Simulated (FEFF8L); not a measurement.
# In₂Te₃: extended fine structure at the Te K edge

In₂Te₃, orthorhombic, space group Imm2 (No. 44), with a = 4.474 Å, b = 13.414 Å and c = 6.449 Å. The EXAFS of one Te site was computed with FEFF from the structure: scattering paths within 5.9 Å, amplitude factor 1. Left: the oscillations, weighted by k². Right: the size of their Fourier transform over k from 3 to 14.5 1/Å. Ticks at the foot mark the neighbours' distances.

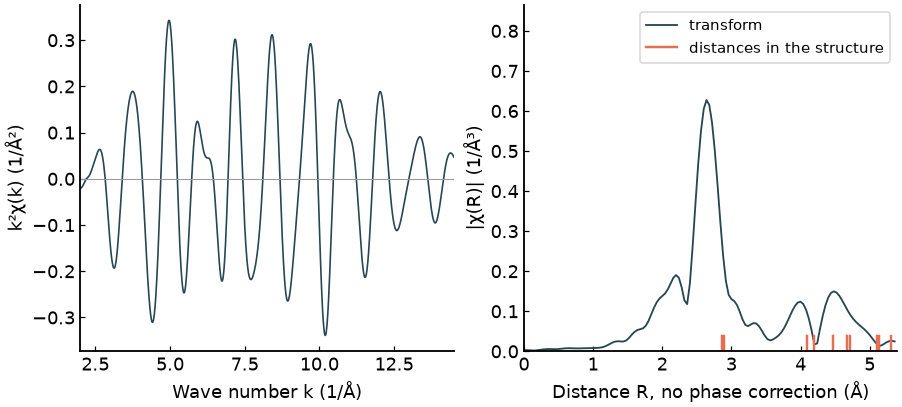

The nearest neighbours are three In at 2.86 to 2.89 Å, one Te at 4.09 Å, two Te at 4.19 Å and two Te at 4.47 Å. The transform's peaks needn't stand at these distances: no phase correction is made, shells interfere, scattering over several neighbours adds peaks of its own, and a heavy neighbour alone can give two peaks. The crystal has two inequivalent Te sites, over which a measurement averages. The highest peak lies at 2.65 Å. The curves are for 150 K; the thermal damping follows a Debye model with 160 K, an assumed value. One Debye temperature serves for all pairs, so stiff bonds are damped too much and soft ones too little. The cell comes from a calculation, not from diffraction.

Wall times in the study that this comes from, which may hold more runs than are used here (FEFF8L, In2Te3, core hole full), all on 1 thread of Arm Neoverse V1, shared host:

| run | wall time |
| --- | --- |
| EXAFS paths | 2.4 s |
| EXAFS from stored paths | 0.05 s |

Each time is that of one step. Some steps read the files of earlier runs, which need not all be listed here.
